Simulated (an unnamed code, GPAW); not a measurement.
# Polarisability and absorbance of two-dimensional ZrCl (model structure), part 2 of 2

Wanted: the polarisability per area and the absorbance of a ZrCl (model structure) sheet. The structure is a model built here, which may or may not match a known phase. The cell is first relaxed with the unnamed code.

GPAW 26.7.0; DFT, PBE, plane-wave PAW (GPAW data sets), scalar-relativistic, RPA, optical limit.

So far: Starting point; Relaxation.

**3. Ground state**

First the ground state: is it a metal or has it a gap?

This step: DFT, PBE, plane-wave PAW (GPAW data sets), scalar-relativistic, ground state (GPAW 26.7.0).

The cell differs from the one that the last finished run ended in (c 35.786 → 22.341 Å).

Contents of gs.py:

```python
from ase import Atoms
from ase.dft.bandgap import bandgap
from gpaw import GPAW, PW, FermiDirac

atoms = Atoms(['Zr', 'Zr', 'Cl', 'Cl'],
              cell=[[3.351605216718, 0.000000005923, 0.000000000000],
                    [-1.675802613489, 2.902575258173, 0.000000000000],
                    [0.000000000000, 0.000000000000, 22.341300550000]],
              scaled_positions=[[1.000000000000, 1.000000000000, 0.556281932600],
                                [0.333333333333, 0.666666666667, 0.443718067400],
                                [1.000000000000, 1.000000000000, 0.363182064100],
                                [0.333333333333, 0.666666666667, 0.636817935900]],
              pbc=[True, True, False])
atoms.calc = GPAW(mode=PW(450), xc='PBE', kpts={'size': (8, 8, 1), 'gamma': True},
                  occupations=FermiDirac(0.05), maxiter=150, txt='gs.txt')
print('energy (eV)', atoms.get_potential_energy())
print('Fermi level (eV)', atoms.calc.get_fermi_level())
print('valence electrons', atoms.calc.get_number_of_electrons())
print('gap (eV)', bandgap(atoms.calc, output=None)[0])
print('direct gap (eV)', bandgap(atoms.calc, direct=True, output=None)[0])
atoms.calc.write('gs.gpw')
```

On the command line:

```sh
$ OMP_NUM_THREADS=1 python gs.py
```

Numbers of over 12 decimals in the logs are rounded to 6 here.

What it wrote:

```text
__  _  _
 | _ |_)|_||  |
 |__||  | ||/\| - 26.7.0

Versions:
  Python: 3.12.14
  ASE:    3.29.0
  Numpy:  2.5.5
  Scipy:  1.18.1
  Libxc:  7.0.0

Input parameters:
  mode=PW(ecut=450.000000),
  kpts=MonkhorstPack(size=(8, 8, 1), gamma=True),
  maxiter=150,
  occupations=Occupations(name='fermi-dirac', width=0.05, fixmagmom=False),
  xc=XC(name='PBE')

Diagonalizing LCAO Hamiltonian
Converting LCAO to pw mode

       Cl

            Zr

       Zr

            Cl

Atoms  # Å, Bohr magnetons
|   | symbol |         x |        y |         z |    initial magnetic moments |
| 0 |     Zr |  1.675803 | 2.902575 | 12.428062 | ( 0.0000,  0.0000,  0.0000) |
| 1 |     Zr | -0.000000 | 1.935050 |  9.913239 | ( 0.0000,  0.0000,  0.0000) |
| 2 |     Cl |  1.675803 | 2.902575 |  8.113960 | ( 0.0000,  0.0000,  0.0000) |
| 3 |     Cl | -0.000000 | 1.935050 | 14.227341 | ( 0.0000,  0.0000,  0.0000) |

Unit cell  # Å
| periodic |         x |        y |         z |   lengths |     angles |
|      yes |  3.351605 | 0.000000 |  0.000000 |  3.351605 |  90.000000 |
|      yes | -1.675803 | 2.902575 |  0.000000 |  3.351605 |  90.000000 |
|       no |  0.000000 | 0.000000 | 22.341301 | 22.341301 | 120.000000 |

Number of symmetries: 6
Symmetry operations  # r_c * U_cc + t_c -> r_c
|   | kind |            matrix            |
| 0 |  σ   |  1, 1, 0,  0,-1, 0,  0, 0, 1 |
| 1 |  E   |  1, 0, 0,  0, 1, 0,  0, 0, 1 |
| 2 |  C3  |  0, 1, 0, -1,-1, 0,  0, 0, 1 |
| 3 |  σ   |  0,-1, 0, -1, 0, 0,  0, 0, 1 |
| 4 |  σ   | -1, 0, 0,  1, 1, 0,  0, 0, 1 |
| 5 |  C3  | -1,-1, 0,  1, 0, 0,  0, 0, 1 |

BZ-sampling:
  Number of BZ points: 64
  Number of IBZ points: 10

  Monkhorst-Pack size: [8, 8, 1]
  Monkhorst-Pack shift: [0.0625, 0.0625, 0.0]

K-points  # in reciprocal-cell coordinates
|   |                                coordinates |     weight |
| 0 | (  0.00000000,   0.00000000,   0.00000000) | 0.01562500 |
| 1 | (  0.12500000,   0.00000000,   0.00000000) | 0.09375000 |
| 2 | (  0.25000000,  -0.12500000,   0.00000000) | 0.09375000 |
| 3 | (  0.25000000,   0.00000000,   0.00000000) | 0.09375000 |
| 4 | (  0.37500000,  -0.12500000,   0.00000000) | 0.18750000 |
| 5 | (  0.37500000,   0.00000000,   0.00000000) | 0.09375000 |
| 6 | (  0.37500000,   0.37500000,   0.00000000) | 0.09375000 |
| 7 | (  0.50000000,   0.25000000,   0.00000000) | 0.09375000 |
| 8 | (  0.50000000,   0.37500000,   0.00000000) | 0.18750000 |
| 9 | (  0.50000000,   0.50000000,   0.00000000) | 0.04687500 |

Plane wave coefficients: 4744
Cutoff: 450.000000 eV

Spin-components: 1 (collinear spins)
Bands:           27
Projectors:      22
Spin-degeneracy: 2
Datatype:        complex128

Parallelization:
  kpt:    1
  domain: 1
  band:   1

Density:
  Valence electrons: 38.0
  Components: 1
  Grid points: [ 18  18 112]
  Charge: 0.0  # |e|

Potential:
  Grid points: [ 18  18 112]

species:
  Zr:
    name:    Zirconium
    id:
    Z:       40.0
    valence: 12
    core:    28
    charge:  0.0  # [|e|]
    compensation charges:
      type: gauss
      rc: 0.40  # [Å]
      lmax: 2
    cutoffs:
      filter: 2.39  # [Å]
      core: 1.59  # [Å]
    projectors
    | kind |    occ | energy [eV] | rcut [Å] |
    |   4s |  2.000 |     -54.478 |    1.323 |
    |   5s |  2.000 |      -4.438 |    1.323 |
    |   4p |  6.000 |     -32.467 |    1.334 |
    |   5p |  0.000 |      -1.470 |    1.334 |
    |   4d |  2.000 |      -3.600 |    1.244 |
    |    d |        |      23.611 |    1.244 |

    Using partial waves for Zr as LCAO basis

  Cl:
    name:    Chlorine
    id:
    Z:       17.0
    valence: 7
    core:    10
    charge:  0.0  # [|e|]
    compensation charges:
      type: gauss
      rc: 0.25  # [Å]
      lmax: 2
    cutoffs:
      filter: 1.40  # [Å]
      core: 1.49  # [Å]
    projectors
    | kind |    occ | energy [eV] | rcut [Å] |
    |   3s |  2.000 |     -20.689 |    0.794 |
    |   3p |  5.000 |      -8.594 |    0.794 |
    |    s |        |       6.523 |    0.794 |
    |    p |        |      18.617 |    0.794 |
    |    d |        |       0.000 |    0.794 |

    Using partial waves for Cl as LCAO basis

Reference energy: -220897.041262  # eV

eigensolver:
  PPCG
  Converge bands: occupied
  niter=2

density mixing:
  MSR1-Mixer
  Pratt-step length: 0.05
  Maximum mixing coefficient: 0.75
  Old densities: 10
  SVD Regularization: 0.005
  Good broyden scale: 1.0
  Trust region scale: 1.0
  Backstep threshold: 4.0
  History deletion threshold: 6.0
  Fourier metric: weight=20.0, sigma=0.015

occupation numbers:
  Fermi-Dirac:
    width: 0.0500  # eV

poisson solver:
  ecut: 3600.000000  # eV

xc functional:
  name: PBE with 2 nearest neighbor stencil

convergence criteria:
- Maximum [total energy] change in last 3 cyles: 0.0005 eV / valence electron
- Maximum integral of absolute [dens]ity change: 0.0001 electrons / valence electron
- Maximum integral of absolute [eigenst]ate change: 4e-08 eV^2 / valence electron
maximum number of iterations: 150

SCF iterations
|iter     |      energy | eigst |  dens |
|iter:   1||  -24.376697 | +0.19 |       |
|iter:   2||  -24.041027 | -1.28 | -1.21 |
|iter:   3||  -23.368088 | -1.06 | -1.27 |
|iter:   4||  -23.343699 | -2.00 | -1.71 |
|iter:   5||  -23.346705 | -2.77 | -2.04 |
|iter:   6||  -23.346245c| -3.45 | -2.62 |
|iter:   7||  -23.346285c| -4.78 | -3.16 |
|iter:   8||  -23.346289c| -5.64 | -3.72 |
|iter:   9||  -23.346289c| -6.93 | -4.43c|
|iter:  10||  -23.346289c| -7.45c| -5.04c|

Converged in 10 steps
Energy contributions relative to reference atoms: (reference = -220897.041262)

Energy contributions:
  Kinetic:          15.086516
  Coulomb:         -17.379861
  Zero:              0.544516
  External:          0.000000
  Xc:              -21.586444
  Entropy:          -0.022031
  Spinorbit:         0.000000
  ----------------------------
  Free energy:     -23.357304
  Extrapolated:    -23.346289

dipole moment: (-16.887875, -18.860690, 0.000037)  # |e|*Ang

Fermi level: 0.401
Eigenvalues  # (at kpt = [0.000, 0.000, 0.000])
| band index |      eig [eV] | occ [0-2] |
|          0 |       -48.778 |     2.000 |
|        ... |               |           |
|         10 |        -5.913 |     2.000 |
|         11 |        -5.603 |     2.000 |
|         12 |        -3.379 |     2.000 |
|         13 |        -3.379 |     2.000 |
|         14 |        -3.337 |     2.000 |
|         15 |        -3.337 |     2.000 |
|         16 |        -1.999 |     2.000 |
|         17 |        -1.126 |     2.000 |
|         18 |         1.047 |     0.000 |
|         19 |         1.167 |     0.000 |
|         20 |         1.167 |     0.000 |
|         21 |         1.429 |     0.000 |
|         22 |         1.429 |     0.000 |
|         23 |         3.204 |     0.000 |
|         24 |         3.204 |     0.000 |
|         25 |         3.607 |     0.000 |
|         26 |         3.607 |     0.000 |

No gap
No difference between direct/indirect transitions
vacuum-level: 4.866  # V

--- standard output ---
energy (eV) -23.346289
Fermi level (eV) 0.400974
valence electrons 38.0
gap (eV) 0.0
direct gap (eV) 0.0
```

This step gave:

* energy: -23.35 eV
* Fermi energy: 0.4010 eV
* electrons: 38

There are states at the Fermi level within the smearing, so the occupations stay smeared and the carriers get a Drude term.

**4. Bands for the response**

At the fixed density, many empty bands are solved on the mesh of the response, since the spectrum sums over them.

This step: DFT, PBE, plane-wave PAW (GPAW data sets), scalar-relativistic, bands at fixed density (GPAW 26.7.0).

Contents of nscf.py:

```python
from ase.dft.bandgap import bandgap
from gpaw import GPAW, FermiDirac

calc = GPAW('gs.gpw').fixed_density(kpts={'size': (30, 30, 1), 'gamma': True}, nbands=66, convergence={'bands': 60},
                                    occupations=FermiDirac(0.05), txt='nscf.txt')
print('gap (eV)', bandgap(calc, output=None)[0])
print('direct gap (eV)', bandgap(calc, direct=True, output=None)[0])
print('top band over the Fermi level (eV)', min(calc.get_eigenvalues(kpt=k)[59] for k in range(len(calc.get_ibz_k_points()))) - calc.get_fermi_level())
calc.write('full.gpw', mode='all')
```

On the command line:

```sh
$ OMP_NUM_THREADS=1 python nscf.py
```

What it wrote:

```text
Diagonalizing LCAO Hamiltonian
Converting LCAO to pw mode
convergence criteria:
- Maximum integral of absolute [eigenst]ate change: 4e-08 eV^2 / valence electron
maximum number of iterations: 150

SCF iterations
|iter     |      energy | eigst |  dens |
|iter:   1||             | +3.18 |       |
|iter:   2||             | +2.04 |       |
|iter:   3||             | +1.22 |       |
|iter:   4||             | +0.30 |       |
|iter:   5||             | -0.43 |       |
|iter:   6||             | -1.18 |       |
|iter:   7||             | -1.82 |       |
|iter:   8||             | -2.51 |       |
|iter:   9||             | -3.14 |       |
|iter:  10||             | -3.77 |       |
|iter:  11||             | -4.32 |       |
|iter:  12||             | -4.85 |       |
|iter:  13||             | -5.30 |       |
|iter:  14||             | -5.77 |       |
|iter:  15||             | -6.20 |       |
|iter:  16||             | -6.62 |       |
|iter:  17||             | -7.02 |       |
|iter:  18||             | -7.41c|       |
SCF steps: 18
  __  _  _
 | _ |_)|_||  |
 |__||  | ||/\| - 26.7.0

Versions:
  Python: 3.12.14
  ASE:    3.29.0
  Numpy:  2.5.5
  Scipy:  1.18.1
  Libxc:  7.0.0

Input parameters:
  mode=PW(ecut=450.000000),
  convergence={'bands': 60},
  gpts=array([ 18,  18, 112]),
  kpts=MonkhorstPack(size=(30, 30, 1), gamma=True),
  maxiter=150,
  nbands=66,
  occupations=Occupations(name='fermi-dirac', width=0.05, fixmagmom=False),
  parallel={},
  xc=XC(name='PBE')

--- standard output ---
gap (eV) 0.0
direct gap (eV) 0.0
top band over the Fermi level (eV) 16.466294
```

**5. Dielectric function, RPA**

Transitions between filled and empty bands, summed over the zone, give the optical response, so mesh, band count and broadening shape it.

The induced potential is part of this response.

This step: DFT, PBE, plane-wave PAW (GPAW data sets), scalar-relativistic, RPA, optical limit (GPAW 26.7.0).

Contents of df.py:

```python
from gpaw.response.df import DielectricFunction

df = DielectricFunction('full.gpw', frequencies={'type': 'nonlinear', 'domega0': 0.03, 'omega2': 8},
                        ecut=50,
                        eta=0.05,
                        nbands=60,
                        truncation='2D',
                        rate=0.05,
                        txt='df.txt')
for direction in ['x', 'z']:
    df.get_polarizability(xc='RPA', direction=direction, filename=f'df_{direction}.csv')
```

On the command line:

```sh
$ OMP_NUM_THREADS=1 python df.py
```

What it wrote:

```text
Using integrator: PointIntegrator
NonLinearFrequencyDescriptor(from 0.000 to 70.275 eV, 506 points)
Nonperiodic BCs:  [False False  True]
Using integrator: PointIntegrator
NonLinearFrequencyDescriptor(from 0.000 to 70.275 eV, 506 points)
Nonperiodic BCs:  [False False  True]
Using integrator: PointIntegrator

Calculating chi0 body with:
    Ground state adapter containing:
    Number of spins: 1
    Number of kpoints: 900
    Number of irreducible kpoints: 91
    Number of completely occupied states: 18
    Number of partially occupied states: 20

    Linear response parametrization:
    q_c: [0.0, 0.0, 0.0]
    Number of frequency points: 506
    Planewave cutoff: 50.0
    Number of bands: 60
    Number of planewaves: 151
    Broadening (eta): 0.05

Integrating chi0 body.

Symmetries of q_c:
    Direct symmetries (Uq -> q): 6
    Indirect symmetries (TUq -> q): 6
In total 12 allowed symmetries.

91 groups of equivalent kpoints. 89.888889% reduction.

Integral kind: spectral function

Calculating chi0 optical extensions with:
    Ground state adapter containing:
    Number of spins: 1
    Number of kpoints: 900
    Number of irreducible kpoints: 91
    Number of completely occupied states: 18
    Number of partially occupied states: 20

    Linear response parametrization:
    Number of frequency points: 506
    Planewave cutoff: 50.0
    Number of bands: 60
    Number of planewaves: 151
    Broadening (eta): 0.05
Integrating chi0 head and wings.

Symmetries of q_c:
    Direct symmetries (Uq -> q): 6
    Indirect symmetries (TUq -> q): 6
In total 12 allowed symmetries.

91 groups of equivalent kpoints. 89.888889% reduction.

Integral kind: spectral function wings

Calculating drude chi0 with:
    Number of frequency points:506
    Plasma frequency decay rate: 0.05 eV

    Ground state adapter containing:
    Number of spins: 1
    Number of kpoints: 900
    Number of irreducible kpoints: 91
    Number of completely occupied states: 18
    Number of partially occupied states: 20

Symmetries of q_c:
    Direct symmetries (Uq -> q): 6
    Indirect symmetries (TUq -> q): 6
In total 12 allowed symmetries.

91 groups of equivalent kpoints. 89.888889% reduction.

Integral kind: intraband
Plasma frequency:
[[1.7 +0.j 0.  +0.j 0.  +0.j]
 [0.  +0.j 1.7 +0.j 0.  +0.j]
 [0.  +0.j 0.  +0.j 0.02-0.j]]
```

The absorbance of the free sheet, E ∥ x has structure finer than the step of the table below, so its rows give means over 1 eV, whole bins alone (the curve runs from 0.305 to 15.0 eV). Peaks (eV: height): 1.8: 14.3, 4.5: 14.5, 5.6: 13.7, 7.6: 14.2, 8.0: 15.4, 8.8: 12.9, 11.9: 13.0.

Sum at mesh points, not converged in k. Absorbance of the free sheet, E ∥ x against photon energy; means over each step:

| photon energy (eV) | absorbance of the free sheet, E ∥ x (%) |
| --- | --- |
| 1 | 7.43 |
| 2 | 9.89 |
| 3 | 5.22 |
| 4 | 9.91 |
| 5 | 11.8 |
| 6 | 7.61 |
| 7 | 8.75 |
| 8 | 12.6 |
| 9 | 11.5 |
| 10 | 9.83 |
| 11 | 8.15 |
| 12 | 10.0 |
| 13 | 8.34 |
| 14 | 8.28 |

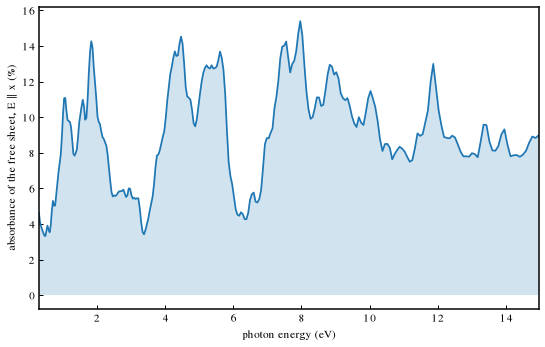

Absorbance of the free sheet, E ∥ x, plotted against photon energy.

The Im polarisability per area has structure finer than the step of the table below, so its rows give means over 0.5 eV, whole bins alone (the curve runs from 0.305 to 15.0 eV). Peaks (eV: height): E ∥ x 1.04: 18.8, 1.84: 14.3, 4.47: 6.01, 7.97: 3.62; E ∥ z 6.87: 0.118, 11.87: 0.355, 14.40: 0.602.

Sum at mesh points, not converged in k. Table of Im polarisability per area by photon energy; means over each step:

```csv
photon energy (eV),E ∥ x (Å),E ∥ z (Å)
1.0,14.6,0.00237
1.5,11.0,0.00349
2.0,10.1,0.00685
2.5,4.30,0.00769
3.0,3.13,0.0178
3.5,2.25,0.0157
4.0,4.42,0.0138
4.5,5.24,0.0150
5.0,3.97,0.0145
5.5,4.26,0.0305
6.0,1.83,0.0333
6.5,1.27,0.0701
7.0,2.05,0.0991
7.5,3.18,0.0686
8.0,3.02,0.0570
8.5,2.24,0.0688
9.0,2.44,0.106
9.5,1.89,0.134
10.0,1.85,0.158
10.5,1.37,0.198
11.0,1.24,0.222
11.5,1.38,0.306
12.0,1.59,0.282
12.5,1.18,0.242
13.0,1.04,0.237
13.5,1.12,0.301
14.0,1.04,0.437
14.5,0.956,0.557
```

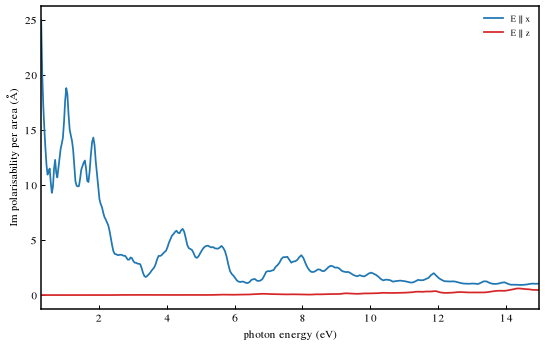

Im polarisability per area against photon energy.

**6. Summary of results**

In words: At this level (PBE, RPA) the ZrCl sheet is metallic or nearly so and absorbs 8.6 % of green light at normal incidence. The carriers' damping of 0.05 eV is typed, not computed; it shapes the response at the lowest energies. The run has no spin polarisation; magnetic order or correlation, untested here, could change the spectrum. GPAW gives the polarisability directly, with the Coulomb interaction cut off across the sheet. In this version of GPAW the matrix elements of the optical limit are incomplete, which can lower ε − 1 by up to a tenth where first-row anions or d states rule, and shift it by more in d metals. GPAW's carrier term has the form −ωp²/(ω + i·rate)², which damps like twice the rate and fails at low energy, so the curves leave the lowest energies out. The sum runs over mesh points 0.07 Å⁻¹ apart with no interpolation, so peaks are partly noise of the mesh, and the Drude plasma energy, a sum over the Fermi surface, isn't converged.

[Machine, clock and banner lines and Python warnings are left out of the logs.]

[Logs are printed without paths, hosts, clocks, repeated set-up lines and the standing remarks that a program may print on its own settings, such as how far it seeks lower states.]

[Hosts, paths, dates, database ids (printed as entryN), source tags and the programs' standing remarks are cut or masked in the printed files.]
